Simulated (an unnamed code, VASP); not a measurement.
# BeTe in two plane-wave programs

Aim: how closely do two programs agree when they are given the same cell, functional and k mesh?

Program: the unnamed code. Level of theory: plane waves, with VASP 6.6.1 beside it; relaxation of cell and atoms at LDA and relaxation of cell and atoms at r2SCAN with rVV10. Results are calculated unless marked as measured.

The database entry behind the starting cell differs from later determinations by our own check (an axis about 1.5 % short against later determinations), so it need not match the best structure at ambient conditions.

## (1) The starting structure

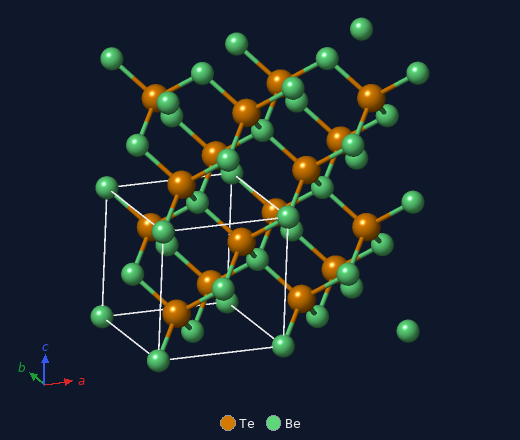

The starting structure, seen slightly off an axis (tellurium orange, beryllium green). 2×1×2 cells are drawn. This picture shows the conventional cell, with its axes. Bonds to atoms that aren't drawn are left out. Some periodic images of atoms are drawn too.

As a file:

```xyz
2
Lattice="0.0000 2.7700 2.7700 2.7700 0.0000 2.7700 2.7700 2.7700 0.0000" Properties=species:S:1:pos:R:3 pbc="T T T"
Te    4.1550    4.1550    4.1550
Be    0.0000    0.0000    0.0000
```

## (2) VASP: relaxation of cell and atoms, LDA

The relaxed volume is the usual yardstick between codes: its relative difference is about their pressure difference at one cell divided by the bulk modulus.

Lines of VASP's logs that name or quote its potential files are left out.

INCAR

```
SYSTEM = BeTe
PREC = Accurate
ENCUT = 450
EDIFF = 1E-06
NELM = 100
ISMEAR = 0
SIGMA = 0.03
LREAL = .FALSE.
ALGO = Normal
GGA = CA
NBANDS = 10
LORBIT = 11
LWAVE = .FALSE.
LCHARG = .FALSE.
KPAR = 2
IBRION = 2
NSW = 50
ISIF = 3
EDIFFG = -0.01
```

POSCAR

```
BeTe
1.0
    0.0000000000      2.7700000000      2.7700000000
    2.7700000000      0.0000000000      2.7700000000
    2.7700000000      2.7700000000      0.0000000000
Te Be
1 1
Direct
    0.7500000000      0.7500000000      0.7500000000
    0.0000000000      0.0000000000      0.0000000000
```

KPOINTS

```
Automatic mesh
0
Gamma
6 6 6
0 0 0
```

PAW data sets: Te and Be (LDA family, release 64).

Started as:

```console
mpirun -np 2 vasp_std
```

Numbers of over 12 decimals in the logs are rounded to 6 here.

Output:

```text
[banner, memory and clock lines left out]
running    2 mpi-ranks, on    1 nodes
 distrk:  each k-point on    1 cores,    2 groups
 distr:  one band on    1 cores,    1 groups

 POSCAR found type information on POSCAR TeBe
 POSCAR found :  2 types and       2 ions
 LDA part: xc-table for (Slater(with rela. corr.)+CA(PZ))
 , standard interpolation
 POSCAR, INCAR and KPOINTS ok, starting setup
 FFT: planning ... GRIDC
 FFT: planning ... GRID_SOFT
 FFT: planning ... GRID
 WAVECAR not read
 entering main loop
       N       E                     dE             d eps       ncg     rms          rms(c)
DAV:   1     0.159215792578E+02    0.15922E+02   -0.31641E+03   320   0.583E+02
DAV:   2    -0.809427477410E+01   -0.24016E+02   -0.23244E+02   450   0.875E+01
DAV:   3    -0.893557296098E+01   -0.84130E+00   -0.84037E+00   376   0.181E+01
DAV:   4    -0.894425783256E+01   -0.86849E-02   -0.86831E-02   376   0.226E+00
DAV:   5    -0.894442157478E+01   -0.16374E-03   -0.16374E-03   410   0.268E-01    0.453E+00
DAV:   6    -0.877490608146E+01    0.16952E+00   -0.19427E-01   358   0.173E+00    0.263E+00
DAV:   7    -0.871950237656E+01    0.55404E-01   -0.14569E-01   370   0.169E+00    0.486E-01
DAV:   8    -0.871864308687E+01    0.85929E-03   -0.65900E-03   354   0.470E-01    0.115E-01
DAV:   9    -0.871870058296E+01   -0.57496E-04   -0.20840E-04   376   0.990E-02    0.387E-02
DAV:  10    -0.871870396421E+01   -0.33813E-05   -0.24511E-05   354   0.241E-02    0.154E-02
DAV:  11    -0.871870381535E+01    0.14887E-06   -0.85517E-07   280   0.585E-03
   1 F= -.87187038E+01 E0= -.87187038E+01  d E =-.871870E+01
 curvature:   0.00 expect dE= 0.000E+00 dE for cont linesearch  0.000E+00
 trial: gam= 0.00000 g(F)=  0.168E-46 g(S)=  0.358E-02 ort = 0.000E+00 (trialstep = 0.100E+01)
 search vector abs. value=  0.358E-02
 bond charge predicted
       N       E                     dE             d eps       ncg     rms          rms(c)
DAV:   1    -0.872540167889E+01   -0.66977E-02   -0.98787E-02   344   0.133E+00    0.357E-01
DAV:   2    -0.872109403085E+01    0.43076E-02   -0.93261E-03   338   0.466E-01    0.186E-01
DAV:   3    -0.872008161507E+01    0.10124E-02   -0.40638E-03   344   0.264E-01    0.823E-02
DAV:   4    -0.872003737275E+01    0.44242E-04   -0.11163E-04   350   0.662E-02    0.736E-02
DAV:   5    -0.872000839276E+01    0.28980E-04   -0.47689E-05   350   0.321E-02    0.116E-02
DAV:   6    -0.872000793355E+01    0.45922E-06   -0.35350E-06   346   0.956E-03
   2 F= -.87200079E+01 E0= -.87200079E+01  d E =-.130412E-02
 trial-energy change:   -0.001304  1 .order   -0.001335   -0.003576    0.000905
 step:   0.7911(harm=  0.7980)  dis= 0.00000  next Energy=    -8.720103 (dE=-0.140E-02)
 bond charge predicted
       N       E                     dE             d eps       ncg     rms          rms(c)
DAV:   1    -0.872033786250E+01   -0.32947E-03   -0.43307E-03   344   0.280E-01    0.742E-02
DAV:   2    -0.872015022652E+01    0.18764E-03   -0.40238E-04   330   0.966E-02    0.386E-02
DAV:   3    -0.872010590090E+01    0.44326E-04   -0.17809E-04   344   0.553E-02    0.178E-02
DAV:   4    -0.872010399346E+01    0.19074E-05   -0.49067E-06   352   0.139E-02    0.157E-02
DAV:   5    -0.872010272256E+01    0.12709E-05   -0.21585E-06   334   0.681E-03    0.233E-03
DAV:   6    -0.872010269642E+01    0.26135E-07   -0.17143E-07   172   0.211E-03
   3 F= -.87201027E+01 E0= -.87201027E+01  d E =-.139888E-02
 curvature:  -0.40 expect dE=-0.707E-09 dE for cont linesearch -0.707E-09
 trial: gam=-0.00070 g(F)=  0.461E-47 g(S)=  0.177E-08 ort = 0.252E-05 (trialstep = 0.958E+00)
 search vector abs. value=  0.100E-09
 reached required accuracy - stopping structural energy minimisation
```

Parts of OUTCAR (step 2):

```text
ion  position               nearest neighbor table
   1  0.750  0.750  0.750-   2 2.40   2 2.40   2 2.40   2 2.40
   2  0.000  0.000  0.000-   1 2.40   1 2.40   1 2.40   1 2.40

  LATTYP: Found a face centered cubic cell.
 ALAT       =     5.5400000000

 Subroutine GETGRP returns: Found 24 space group operations
 (whereof 24 operations were pure point group operations)

The static configuration has the point symmetry T_d .

 Found     16 irreducible k-points:

   k-points           NKPTS =     16   k-points in BZ     NKDIM =     16   number of bands    NBANDS=     10

   dimension x,y,z NGX =    28 NGY =   28 NGZ =   28
   dimension x,y,z NGXF=    56 NGYF=   56 NGZF=   56

   ENCUT  =  450.0 eV  33.07 Ry    5.75 a.u.   6.78  6.78  6.78*2*pi/ulx,y,z

   NELECT =       8.0000    total number of electrons

 k-points in reciprocal lattice and weights: Automatic mesh
   0.00000000  0.00000000  0.00000000       0.005
   0.16666667  0.00000000  0.00000000       0.037
   0.33333333  0.00000000  0.00000000       0.037
   0.50000000  0.00000000  0.00000000       0.019
   0.16666667  0.16666667  0.00000000       0.028
   0.33333333  0.16666667  0.00000000       0.111
   0.50000000  0.16666667  0.00000000       0.111
  -0.33333333  0.16666667  0.00000000       0.111
  -0.16666667  0.16666667  0.00000000       0.056
[...]
-0.33333333  0.33333333  0.16666667       0.111
  -0.33333333  0.50000000  0.16666667       0.056

 average (electrostatic) potential at core
       1 -89.2675       2 -31.7145

 E-fermi :   5.5392

 k-point     1 :       0.0000    0.0000    0.0000
  band No.  band energies     occupation
      1      -7.1993      2.00000
      2       5.3649      2.00000
      3       5.3649      2.00000
      4       5.3649      2.00000
      5       8.9170      0.00000
      6       8.9170      0.00000
      7       8.9170      0.00000
      8       9.3588      0.00000
      9      13.5970      0.00000
    ...

 k-point     2 :       0.1667    0.0000    0.0000
  band No.  band energies     occupation
      1      -6.9279      2.00000
      2       3.2941      2.00000
      3       4.9612      2.00000
      4       4.9612      2.00000
      5       8.8531      0.00000
      6       9.4829      0.00000
      7       9.4829      0.00000
      8      11.2964      0.00000
      9      14.1861      0.00000
    ...

 k-point     3 :       0.3333    0.0000    0.0000
  band No.  band energies     occupation
      1      -6.2443      2.00000
      2       0.7328      2.00000
      3       4.3933      2.00000
      4       4.3933      2.00000
      5       8.6115      0.00000
      6       9.9409      0.00000
      7       9.9409      0.00000
      8      13.0444      0.00000
      9      14.7514      0.00000
    ...

  Total        0.0001566      0.0001566      0.0001566      0.0000000      0.0000000      0.0000000
  in kB        0.0058276      0.0058276      0.0058276      0.0000000      0.0000000      0.0000000
  external PRESSURE =       0.0058276 kB  Pullay stress =       0.0000000 kB

  energy-cutoff  :      450.00
  volume of cell :       43.05
      direct lattice vectors                 reciprocal lattice vectors
     0.000000000  2.781749714  2.781749714    -0.179742986  0.179742986  0.179742986
     2.781749714  0.000000000  2.781749714     0.179742986 -0.179742986  0.179742986
     2.781749714  2.781749714  0.000000000     0.179742986  0.179742986 -0.179742986

 POSITION                                       TOTAL-FORCE (eV/Angst)
 -----------------------------------------------------------------------------------
      4.17262      4.17262      4.17262         0.000000      0.000000      0.000000
      0.00000      0.00000      0.00000        -0.000000     -0.000000     -0.000000
 -----------------------------------------------------------------------------------
    total drift:                               -0.000000     -0.000000     -0.000000

  FREE ENERGIE OF THE ION-ELECTRON SYSTEM (eV)
  ---------------------------------------------------
  free  energy   TOTEN  =        -8.7201026964 eV

  energy  without entropy=       -8.7201026964  energy(sigma->0) =       -8.72010270

 reached required accuracy - stopping structural energy minimisation

 total charge
# of ion       s       p       d       tot
------------------------------------------
    1        1.336   2.168   0.037   3.541
    2        0.375   0.603   0.000   0.978
--------------------------------------------------
tot          1.711   2.771   0.037   4.519

[... 3 further parts left out ...]
```

CONTCAR:

```
BeTe
   1.00000000000000
     0.0000000000000000    2.7817497136460752    2.7817497136460752
     2.7817497136460752    0.0000000000000000    2.7817497136460752
     2.7817497136460752    2.7817497136460752    0.0000000000000000
  Te              Be
     1     1
Direct
     0.7500000000000000    0.7500000000000000    0.7500000000000000
     0.0000000000000000    0.0000000000000000    0.0000000000000000
```

## (3) the unnamed code: relaxation of cell and atoms, LDA

The unnamed code runs on its default PAW (the set named soft_2) files.

The same cell, functional (in two slightly different forms), mesh and smearing now go to the unnamed code, which takes its cutoff from its data sets.

input.yaml

```yaml
crystal:
  lattice:
    - [0.0, 2.77, 2.77]
    - [2.77, 0.0, 2.77]
    - [2.77, 2.77, 0.0]
  atoms:
    - { symbol: Te, position: [0.75, 0.75, 0.75] }
    - { symbol: Be, position: [0.0, 0.0, 0.0] }
hamiltonian:
  xc: lda
  pseudopotentials: { kind: paw }
kpoints:
  mp_grid: { grid: [6, 6, 6] }
scf:
  occupations: { method: gaussian, width: 0.03 }
relax:
  f_tol: 0.01
  max_steps: 60
  cell: { stress_tol: 0.05 }
output:
  forces: true
  stress: true
```

Started as:

```console
dft run input.yaml --threads 4 --pin off --max-ram 9216MiB --backend cpu --events-out ev --progress --plain --runs-dir out
```

Output:

```text
Engine: dft, aarch64-unknown-linux-gnu
Pseudopotentials: kind: paw
Pseudopotential: Te, paw, valence charge 16, recommended cutoff 420 eV (normal), Te.paw
Pseudopotential: Be, paw, valence charge 2, recommended cutoff 420 eV (normal), Be.paw
Functional definition: SPW92
  exchange = slater_x
  correlation = pw_c
Crystal: 2 atoms, lattice volume = 42.508 Å³
Basis set: ecut = 420 eV, 869 PW (Γ)
Bands: 13, of which v1, the nominal top of the filled ones, is band 9 counted from 1 (8 counted from 0)
Symmetry: 24 space group operations
Space group: F-43m (ITA 216), of the structure as read, at distance tolerance 3.5e-5 Å
k-points: 16 of 216 (time reversal used)
Non-local potential: Te, projectors of the file, l = 0: 2, l = 1: 2, l = 2: 2, l = 3: 2
Non-local potential: Be, projectors of the file, l = 0: 2, l = 1: 2, l = 2: 1
PAW form: soft (Blöchl's): semilocal exchange-correlation on the pseudo side does not see the compensation charge
PAW frozen core: Te, regenerated for the run's functional, and the local potential with it (the file was generated under x = pbe(κ = 0.804, μ = 0.219515), c = pbe(β = 0.066725))
PAW frozen core: Be, regenerated for the run's functional, and the local potential with it (the file was generated under x = pbe(κ = 0.804, μ = 0.219515), c = pbe(β = 0.066725))
PAW one-centre angular grid: Te, 590 points (default); XC on 64 Gauss nodes
PAW one-centre angular grid: Be, 110 points (default); XC on 64 Gauss nodes
Initial density: superposition of atomic densities (neutral atoms: chi_scale 0, normalization atom), corrected by the library's trained network
Initial wavefunctions: pseudopotential atomic-orbital guess
Functional: x = slater, c = lda
SCF iter   1: F=—  HF=-6916.147552 eV  |F-HF|=—  |Δ(HF+E_count)|=         —  Δρ=4.86e-3  dr2=7.95e-3  ethr=1.77e-3  ⟨swp⟩=6.6  Hψ=1327  notcnv=0
preconditioner: auto → none  [insulator: Δε(μ)=1.801 eV  Ē_g=10.548 eV  σ=0.030 eV  W_gap=1.00  n_scr=14 (ndim 8)  ℏωp=16.1 eV  f_vac=0.007  D(μ)=0.00/eV (n_scr^D=0)  ε∞_Penn≈3.3]
SCF iter   2: F=—  HF=-6916.144819 eV  |F-HF|=—  |Δ(HF+E_count)|=   2.73e-3  Δρ=2.00e-3  dr2=6.68e-4  ethr=4.42e-5  ⟨swp⟩=2.1  Hψ=414  notcnv=0
SCF iter   3: F=—  HF=-6916.144479 eV  |F-HF|=—  |Δ(HF+E_count)|=   3.41e-4  Δρ=7.65e-4  dr2=1.09e-4  ethr=3.71e-6  ⟨swp⟩=2.1  Hψ=352  notcnv=0
SCF iter   4: F=—  HF=-6916.144465 eV  |F-HF|=—  |Δ(HF+E_count)|=   1.36e-5  Δρ=1.24e-4  dr2=4.12e-6  ethr=6.07e-7  ⟨swp⟩=1.9  Hψ=263  notcnv=0
SCF iter   5: F=—  HF=-6916.144462 eV  |F-HF|=—  |Δ(HF+E_count)|=   2.88e-6  Δρ=1.43e-5  dr2=9.10e-8  ethr=2.29e-8  ⟨swp⟩=2.6  Hψ=361  notcnv=0
SCF iter   6: F=-6916.144462 eV  HF=-6916.144462 eV  |F-HF|=8.37e-11  |Δ(HF+E_count)|=   2.00e-8  Δρ=1.08e-6  dr2=3.55e-10  ethr=5.06e-10  ⟨swp⟩=2.9  Hψ=752  notcnv=0
SCF 1 converged in 6 iterations: F = -6916.144462 eV  dr2 = 3.55e-10
  greatest PAW one-centre occupation: 0.999 electrons in one spin orbital (limit 2), on the Te atom at site 0 (counted from 0), in its partial waves of l = 2
relax step   1: F+E_penalty+E_count = -6916.14446200 eV  Δ(F+E_penalty+E_count) = +0.000e0 eV  max|allowed force component| = 1.342e-16 eV/Å  Δτ_max = 0.0000 Å  P = +0.554 GPa  Ω = 42.508 Å³  (6 SCF iters, dr2 threshold 1.00e-7 eV, accepted)
[...]
relax step   2: F+E_penalty+E_count = -6916.14493382 eV  Δ(F+E_penalty+E_count) = -4.718e-4 eV  max|allowed force component| = 2.255e-17 eV/Å  Δτ_max = 0.0000 Å  P = -0.171 GPa  Ω = 42.988 Å³  energy of the carried Pulay correction = -9.204e-5 eV  (4 SCF iters, dr2 threshold 2.00e-7 eV, accepted)
[...]
relax step   3: F+E_penalty+E_count = -6916.14501699 eV  Δ(F+E_penalty+E_count) = -8.317e-5 eV  max|allowed force component| = 4.857e-17 eV/Å  Δτ_max = 0.0000 Å  P = -0.002 GPa  Ω = 42.874 Å³  energy of the carried Pulay correction = -7.027e-5 eV  (4 SCF iters, dr2 threshold 7.27e-8 eV, accepted)
[...]
relax step   4: F+E_penalty+E_count = -6916.14508252 eV  Δ(F+E_penalty+E_count) = -6.554e-5 eV  max|allowed force component| = 4.973e-17 eV/Å  Δτ_max = 0.0000 Å  P = -0.002 GPa  Ω = 42.874 Å³  stress off target by 1.66e-3 GPa  SCF on the basis re-selected at this cell (its energy is not comparable with the rows above)  (5 SCF iters)
basis re-selected at this cell: Δ(F+E_penalty+E_count) = -6.554e-5 eV, ΔP = +0.000 GPa vs the last step (what re-selecting the basis moved, of the pressure what is left beyond the Pulay correction that the steps carried, after the strain that the cell walked since its last selection, with what the two solves' SCF thresholds leave and, on support functions, any second-order correction that the steps lacked; it is no m [...]
SCF converged after 5 iterations
Free energy (F): -6916.145083 eV
Harris-Foulkes:  -6916.145083 eV  (|F-HF|=2.73e-12)
Internal energy: -6916.145083 eV  (E = F + TS)
E sigma→0 (E₀):  -6916.145083 eV
Fermi energy:    8.600246 eV
--- Per-component energies (eV) ---
  E_band       = -263.755759
  E_kinetic    = 202.287649
  E_local      = -1342.772733  (includes V_loc(G=0)·N_el)
  E_nonlocal   = -299.280184
  E_hartree    = 843.680557
  E_xc         = -143.366779
  E_vxc        = -125.673909  (∫ρ·V_xc dr)
  E_paw        = -4566.095473  (= ΣΔE_a)
  E_vpaw       = -385.677574  (= ΣTr[D̂ρ^β])
  E_aug_tail   = -0.000187  (compensation charges beyond the density's cutoff)
  E_ewald      = -1611.306881
  E_core_change = 0.708948  (= ΣΔE_core)
  E_smearing   = -0.000000  (= −TS)
  E_closure    = -0.000000  (closes the sum)
  Σ components = -6916.145083   (vs F -6916.145083, Δ=0.00e0)
--- Forces (eV/Å), atoms counted from 1 ---
  atom   1  Te     0.00000000     0.00000000     0.00000000
  atom   2  Be     0.00000000     0.00000000     0.00000000
  max |Σ_I F_I| component: 1.32e-16 eV/Å
--- Stress (GPa, compression-positive) ---
       -0.001655      -0.000000      -0.000000
       -0.000000      -0.001655      -0.000000
       -0.000000       0.000000      -0.001655
  P = ⅓ Tr σ = -0.0017 GPa (-0.017 kbar)
--- Relaxed structure (3 steps of the walk, 3 accepted, 1 SCFs on fresh bases) ---
  F+E_penalty+E_count = -6916.14508252 eV   max|allowed force component| = 4.973e-17 eV/Å   (the final SCF, on the basis selected at the relaxed cell)
  cell:  # Å, volume = 42.8737 Å³
    - [0, 2.777923, 2.777923]
    - [2.777923, 0, 2.777923]
    - [2.777923, 2.777923, 0]
  atoms:
    - { symbol: Te, position: [0.75, 0.75, 0.75] }
    - { symbol: Be, position: [0, 0, 0] }
```

Wall time 1 s (4 threads of Arm Neoverse V2, shared host); peak memory 0.3 GiB.

## (4) Differences

Known differences besides the PAW data sets themselves: the two LDA forms differ slightly; both relaxations stop at a tolerance, which leaves soft axes loose, and VASP keeps its plane-wave basis; the data sets hold 18 valence electrons in the unnamed code (default PAW (the set named soft_2) files) and 8 in VASP; the cutoff is 420 eV in the unnamed code and 450 eV in VASP; the unnamed code makes its cores anew for this functional, VASP keeps those of its LDA data sets; the unnamed code adds a Pulay correction to the stress that steers its cell, VASP none. Total energies have different zeros and are not compared.

Both answers:

```
                                         quantity  unnamed  VASP  difference
                                      volume (Å³)   42.87  43.05     -0.41 %
edge a after relaxation, in the typed setting (Å)   3.929  3.934     -0.14 %
```

The walks stopped with 0.00 GPa left in the unnamed code and 0.00 GPa in VASP; each walk ends within a tolerance, so the volume difference is uncertain by about these residues over the bulk modulus, most in soft cells.

(Continued in part 2 of 2.)

[Lines on the potential files, build, host, timing and source positions are cut from VASP's logs without a mark.]

[Logs are printed without paths, hosts, clocks, repeated set-up lines and the standing remarks that a program may print on its own settings, such as how far it seeks lower states.]

[Hosts, paths, dates, database ids (printed as entryN), source tags and the programs' standing remarks are cut or masked in the printed files.]
